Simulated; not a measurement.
# LiHg₃ in the zone of its parent lattice

LiHg₃, hexagonal, space group P6₃/mmc (No. 194), a = 6.526 Å and c = 4.710 Å. Its primitive cell is four times as large as that of a simpler lattice with two atoms a cell, if the elements that take turns on its sites are counted as one. Each dot is a state; its area is the share of a small-cell state that it holds at that k. Computed with LDA (a plane-wave cutoff of 420 eV and 6 × 6 × 8 k-points). Zero is the Fermi level. Labels are those of the small cell's zone, taken as ideal.

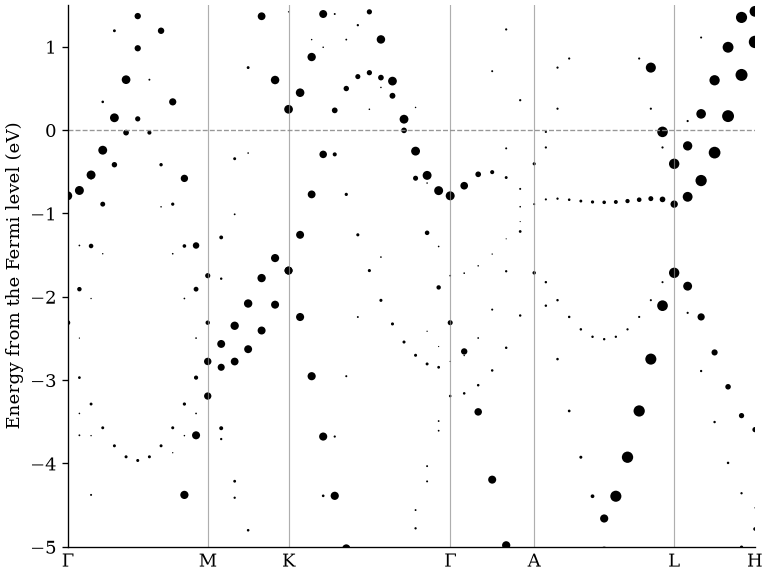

Levels that hold at least 0.8 of a state, those at one energy counted together, carry 48 % of the filled weight down to −5.0 eV, fragments under one half 26 %. Some bands run through, others break up into pieces. Deeper bands aren't counted, and may be mixed less or more.

## Questions

1. Why are some of the bands faint?

## Answers

1. The true cell is four times as large, so four wave vectors of the small cell fold onto one, and the order mixes their states. A state's shares over them add up to one. A state that is faint here has its weight at the others.

At this cell the functional itself gives a pressure of −5 GPa. Spin–orbit coupling is left out; it splits the Hg 5d level in two, over 1 eV apart. The structure is taken as given: this run doesn't tell whether it is the form that the compound takes at room conditions.

Run time: 21 s on 4 threads of Intel Xeon Platinum 8488C (Sapphire Rapids), shared host (SCF, states at listed k-points, bands and DOS, LDA, LiHg3, 8 atoms, k-mesh 6×6×8, cutoff 420 eV, dense mesh 12×12×10).
